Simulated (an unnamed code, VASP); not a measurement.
# La3In in two plane-wave programs

Wanted: the spread between two codes on one cell, functional and k mesh. The cell comes out of the VASP series on this material, whose earlier steps may have relaxed, scaled or displaced it; both programs get it as it stands.

Main program and level: unnamed code; plane waves, with VASP 6.6.1 beside it; relaxation of cell and atoms at PBEsol, spin-orbit coupling.

## 1. Set-up

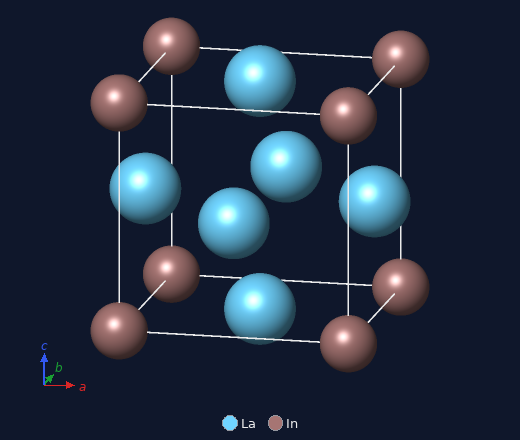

The starting structure, seen slightly off an axis (lanthanum blue, indium brown). Some periodic images of atoms are drawn too.

Coordinates:

```xyz
4
Lattice="4.9604 0.0000 0.0000 0.0000 4.9604 0.0000 0.0000 0.0000 4.9604" Properties=species:S:1:pos:R:3 pbc="T T T"
La    2.4802    2.4802    0.0000
La    2.4802    0.0000    2.4802
La    0.0000    2.4802    2.4802
In    0.0000    0.0000    0.0000
```

## 2. VASP: relaxation of cell and atoms, PBEsol, spin-orbit coupling

The relaxed volume is the usual yardstick between codes: its relative difference is about their pressure difference at one cell divided by the bulk modulus.

Lines of VASP's logs that name or quote its potential files are left out.

The input, INCAR:

```
SYSTEM = La3In
PREC = Accurate
ENCUT = 450
EDIFF = 1E-06
NELM = 100
ISMEAR = 1
SIGMA = 0.15
LREAL = .FALSE.
ALGO = Normal
GGA = PS
LNONCOLLINEAR = .TRUE.
MAGMOM = 0 0 0 0 0 0 0 0 0 0 0 0
NBANDS = 58
GGA_COMPAT = .FALSE.
LASPH = .TRUE.
LSORBIT = .TRUE.
LMAXMIX = 6
LORBIT = 11
LWAVE = .FALSE.
LCHARG = .FALSE.
KPAR = 8
IBRION = 2
NSW = 50
ISIF = 3
EDIFFG = -0.006
```

The input, POSCAR:

```
La3In
1.0
    4.9604490444      0.0000000000      0.0000000000
    0.0000000000      4.9604490444      0.0000000000
    0.0000000000      0.0000000000      4.9604490444
La In
3 1
Direct
    0.5000000000      0.5000000000      0.0000000000
    0.5000000000      0.0000000000      0.5000000000
    0.0000000000      0.5000000000      0.5000000000
    0.0000000000      0.0000000000      0.0000000000
```

The input, KPOINTS:

```
Automatic mesh
0
Gamma
6 6 6
0 0 0
```

PAW data sets: La and In_d (PBE family, release 64).

The run is started by

```bash
mpirun -np 8 vasp_ncl
```

Numbers of over 12 decimals in the logs are rounded to 6 here.

Output:

```text
[banner, memory and clock lines left out]
running    8 mpi-ranks, on    1 nodes
 distrk:  each k-point on    1 cores,    8 groups
 distr:  one band on    1 cores,    1 groups

 POSCAR found type information on POSCAR LaIn
 POSCAR found :  2 types and       4 ions
|                                                                             |
|           W    W    AA    RRRRR   N    N  II  N    N   GGGG   !!!           |
|           W    W   A  A   R    R  NN   N  II  NN   N  G    G  !!!           |
|           W    W  A    A  R    R  N N  N  II  N N  N  G       !!!           |
|           W WW W  AAAAAA  RRRRR   N  N N  II  N  N N  G  GGG   !            |
|           WW  WW  A    A  R   R   N   NN  II  N   NN  G    G                |
|           W    W  A    A  R    R  N    N  II  N    N   GGGG   !!!           |
|                                                                             |
|     For optimal performance we recommend to set                             |
|       NCORE = 2 up to number-of-cores-per-socket                            |
|     NCORE specifies how many cores store one orbital (NPAR=cpu/NCORE).      |
|     This setting can greatly improve the performance of VASP for DFT.       |
|     The default, NCORE=1 might be grossly inefficient on modern             |
|     multi-core architectures or massively parallel machines. Do your        |
|     Unfortunately you need to use the default for GW and RPA                |
|     calculations (for HF NCORE is supported but not extensively tested      |
|     yet).                                                                   |
|                                                                             |

|                                                                             |
|               ----> ADVICE to this user running VASP <----                  |
|                                                                             |
|     You enforced a specific xc type in the INCAR file but a different       |
|     [... a line on the potential file left out ...]
|     I HOPE YOU KNOW WHAT YOU ARE DOING!                                     |
|                                                                             |

 LDA part: xc-table for (Slater+PW92), standard interpolation
 POSCAR, INCAR and KPOINTS ok, starting setup
 FFT: planning ... GRIDC
 FFT: planning ... GRID_SOFT
 FFT: planning ... GRID
 WAVECAR not read
 entering main loop
       N       E                     dE             d eps       ncg     rms          rms(c)
DAV:   1     0.628991150137E+03    0.62899E+03   -0.14365E+04  2328   0.207E+03
DAV:   2     0.195789393012E+03   -0.43320E+03   -0.41688E+03  2952   0.486E+02
DAV:   3     0.104551465677E+02   -0.18533E+03   -0.18261E+03  3712   0.339E+02
DAV:   4    -0.172745759965E+02   -0.27730E+02   -0.26995E+02  4136   0.149E+02
DAV:   5    -0.206840971635E+02   -0.34095E+01   -0.33052E+01  4480   0.548E+01    0.699E+00
DAV:   6    -0.210577930594E+02   -0.37370E+00   -0.78865E+00  4312   0.249E+01    0.286E+00
DAV:   7    -0.211975737687E+02   -0.13978E+00   -0.19426E+00  4584   0.131E+01    0.118E+00
DAV:   8    -0.212391231701E+02   -0.41549E-01   -0.50349E-01  4632   0.550E+00    0.697E-01
DAV:   9    -0.212523583670E+02   -0.13235E-01   -0.14825E-01  4584   0.313E+00    0.367E-01
DAV:  10    -0.212598930717E+02   -0.75347E-02   -0.67718E-02  4504   0.178E+00    0.200E-01
DAV:  11    -0.212626067564E+02   -0.27137E-02   -0.22829E-02  4504   0.113E+00    0.105E-01
DAV:  12    -0.212640265832E+02   -0.14198E-02   -0.10650E-02  4624   0.614E-01    0.855E-02
DAV:  13    -0.212647521747E+02   -0.72559E-03   -0.61701E-03  4512   0.528E-01    0.208E-02
DAV:  14    -0.212649268313E+02   -0.17466E-03   -0.20389E-03  4576   0.315E-01    0.187E-02
DAV:  15    -0.212649693488E+02   -0.42517E-04   -0.54089E-04  3616   0.191E-01    0.216E-02
DAV:  16    -0.212649997367E+02   -0.30388E-04   -0.25069E-04  3600   0.992E-02    0.570E-03
DAV:  17    -0.212650061089E+02   -0.63722E-05   -0.67256E-05  3040   0.687E-02    0.869E-03
DAV:  18    -0.212650119191E+02   -0.58102E-05   -0.43695E-05  3648   0.390E-02    0.125E-03
DAV:  19    -0.212650130994E+02   -0.11803E-05   -0.10647E-05  2864   0.296E-02    0.377E-04
DAV:  20    -0.212650133781E+02   -0.27868E-06   -0.29843E-06  2232   0.130E-02
   1 F= -.21265013E+02 E0= -.21265322E+02  d E =-.212650E+02  mag=    -0.0000     0.0000     0.0000
 curvature:   0.00 expect dE= 0.000E+00 dE for cont linesearch  0.000E+00
 trial: gam= 0.00000 g(F)=  0.000E+00 g(S)=  0.107E-05 ort = 0.000E+00 (trialstep = 0.100E+01)
 search vector abs. value=  0.107E-05
 reached required accuracy - stopping structural energy minimisation
```

Parts of OUTCAR (step 2):

```text
ion  position               nearest neighbor table
   1  0.500  0.500  0.000-   2 3.51   3 3.51   4 3.51   2 3.51   3 3.51   2 3.51   4 3.51   2 3.51
                             3 3.51   4 3.51   3 3.51   4 3.51
   2  0.500  0.000  0.500-   1 3.51   3 3.51   4 3.51   1 3.51   4 3.51   1 3.51   3 3.51   1 3.51
                             3 3.51   4 3.51   4 3.51   3 3.51
   3  0.000  0.500  0.500-   1 3.51   2 3.51   4 3.51   1 3.51   4 3.51   2 3.51   4 3.51   4 3.51
                             1 3.51   2 3.51   1 3.51   2 3.51
   4  0.000  0.000  0.000-   1 3.51   2 3.51   3 3.51   2 3.51   3 3.51   1 3.51   3 3.51   3 3.51
                             1 3.51   2 3.51   2 3.51   1 3.51

  LATTYP: Found a simple cubic cell.
 ALAT       =     4.9604490444

 Subroutine GETGRP returns: Found 48 space group operations
 (whereof 48 operations were pure point group operations)

The static configuration has the point symmetry O_h .

 Found     20 irreducible k-points:

   k-points           NKPTS =     20   k-points in BZ     NKDIM =     20   number of bands    NBANDS=     58

   dimension x,y,z NGX =    36 NGY =   36 NGZ =   36
   dimension x,y,z NGXF=    72 NGYF=   72 NGZF=   72

   ENCUT  =  450.0 eV  33.07 Ry    5.75 a.u.   8.58  8.58  8.58*2*pi/ulx,y,z

   NELECT =      46.0000    total number of electrons

 k-points in reciprocal lattice and weights: Automatic mesh
   0.00000000  0.00000000  0.00000000       0.005
   0.16666667  0.00000000  0.00000000       0.028
   0.33333333  0.00000000  0.00000000       0.028
   0.50000000  0.00000000  0.00000000       0.014
   0.16666667  0.16666667  0.00000000       0.056
   0.33333333  0.16666667  0.00000000       0.111
   0.50000000  0.16666667  0.00000000       0.056
   0.33333333  0.33333333  0.00000000       0.056
   0.50000000  0.33333333  0.00000000       0.056
[...]
0.50000000  0.50000000  0.33333333       0.028
   0.50000000  0.50000000  0.50000000       0.005

 average (electrostatic) potential at core
       1 -95.1303       2 -95.1303       3 -95.1303       4 -91.5907

 E-fermi :   8.6964

 k-point     1 :       0.0000    0.0000    0.0000
  band No.  band energies     occupation
    ...
     44       7.7560      1.00000
     45       7.7583      1.00000
     46       7.7583      1.00000
     47       7.7583      1.00000
     48       7.7583      1.00000
     49       9.4675     -0.00000
     50       9.4675     -0.00000
     51       9.6725     -0.00000
     52       9.6725     -0.00000
     53       9.6725     -0.00000
    ...

 k-point     2 :       0.1667    0.0000    0.0000
  band No.  band energies     occupation
    ...
     44       7.8367      1.00000
     45       7.8794      1.00000
     46       7.8794      1.00000
     47       8.0246      1.00000
     48       8.0246      1.00000
     49       9.4017     -0.00000
     50       9.4017     -0.00000
     51       9.5278     -0.00000
     52       9.5278     -0.00000
     53       9.5611     -0.00000
    ...

 k-point     3 :       0.3333    0.0000    0.0000
  band No.  band energies     occupation
    ...
     42       7.8887      1.00000
     43       7.9735      1.00000
     44       7.9735      1.00000
     45       8.0256      1.00000
     46       8.0256      1.00000
     47       8.7696      0.13645
     48       8.7696      0.13645
     49       9.6512     -0.00000
     50       9.6512     -0.00000
     51       9.6606     -0.00000
    ...

  Total        0.0054472      0.0054472      0.0054472      0.0000000      0.0000000     -0.0000000
  in kB        0.0715026      0.0715026      0.0715026      0.0000000      0.0000000     -0.0000000
  external PRESSURE =       0.0715026 kB  Pullay stress =       0.0000000 kB

  energy-cutoff  :      450.00
  volume of cell :      122.06
      direct lattice vectors                 reciprocal lattice vectors
     4.960449044  0.000000000  0.000000000     0.201594652  0.000000000  0.000000000
     0.000000000  4.960449044  0.000000000     0.000000000  0.201594652  0.000000000
     0.000000000  0.000000000  4.960449044     0.000000000  0.000000000  0.201594652

 POSITION                                       TOTAL-FORCE (eV/Angst)
 -----------------------------------------------------------------------------------
      2.48022      2.48022      0.00000         0.000000      0.000000      0.000000
      2.48022      0.00000      2.48022         0.000000      0.000000      0.000000
      0.00000      2.48022      2.48022         0.000000      0.000000      0.000000
      0.00000      0.00000      0.00000         0.000000      0.000000      0.000000
 -----------------------------------------------------------------------------------
    total drift:                                0.000000      0.000000      0.000000

  FREE ENERGIE OF THE ION-ELECTRON SYSTEM (eV)
  ---------------------------------------------------
  free  energy   TOTEN  =       -21.2650133781 eV

  energy  without entropy=      -21.2659400876  energy(sigma->0) =      -21.26532228

 reached required accuracy - stopping structural energy minimisation

 Spin-Orbit-Coupling matrix elements
 Ion:    1  E_soc:     -0.5994494
 Ion:    2  E_soc:     -0.5994494
 Ion:    3  E_soc:     -0.5994494
 Ion:    4  E_soc:     -0.0790551

 total charge
# of ion       s       p       d       f       tot
--------------------------------------------------
    1        2.081   5.538   0.966   0.101   8.686
    2        2.081   5.538   0.966   0.101   8.686
    3        2.081   5.538   0.966   0.101   8.686
    4        0.903   0.754   9.820   0.000  11.477
--------------------------------------------------
tot          7.147  17.368  12.718   0.302  37.535

 magnetization (x)
# of ion       s       p       d       f       tot
--------------------------------------------------
    1       -0.000   0.000   0.000   0.000  -0.000
    2       -0.000   0.000  -0.000   0.000  -0.000
    3        0.000  -0.000  -0.000   0.000   0.000
    4        0.000   0.000  -0.000   0.000   0.000
--------------------------------------------------
tot         -0.000   0.000  -0.000   0.000  -0.000

 magnetization (y)
# of ion       s       p       d       f       tot
--------------------------------------------------
    1        0.000   0.000   0.000  -0.000   0.000
    2       -0.000   0.000  -0.000   0.000  -0.000
    3        0.000  -0.000   0.000   0.000   0.000
    4       -0.000  -0.000   0.000   0.000  -0.000
--------------------------------------------------
tot          0.000   0.000   0.000   0.000   0.000

 magnetization (z)
# of ion       s       p       d       f       tot
--------------------------------------------------
    1       -0.000  -0.000   0.000   0.000  -0.000
    2        0.000   0.000   0.000   0.000   0.000
    3       -0.000  -0.000  -0.000   0.000  -0.000
    4       -0.000  -0.000  -0.000   0.000  -0.000
--------------------------------------------------
tot         -0.000  -0.000   0.000   0.000  -0.000

[... 3 further parts left out ...]
```

CONTCAR:

```
La3In
   1.00000000000000
     4.9604490443999998    0.0000000000000000    0.0000000000000000
     0.0000000000000000    4.9604490443999998    0.0000000000000000
     0.0000000000000000    0.0000000000000000    4.9604490443999998
  La              In
     3     1
Direct
     0.5000000000000000    0.5000000000000000    0.0000000000000000
     0.5000000000000000    0.0000000000000000    0.5000000000000000
     0.0000000000000000    0.5000000000000000    0.5000000000000000
     0.0000000000000000    0.0000000000000000    0.0000000000000000
```

(Part 1 of 2 ends here.)

[Lines on the potential files, build, host, timing and source positions are cut from VASP's logs without a mark.]

[Logs are printed without paths, hosts, clocks, repeated set-up lines and the standing remarks that a program may print on its own settings, such as how far it seeks lower states.]

[Hosts, paths, dates, database ids (printed as entryN), source tags and the programs' standing remarks are cut or masked in the printed files.]
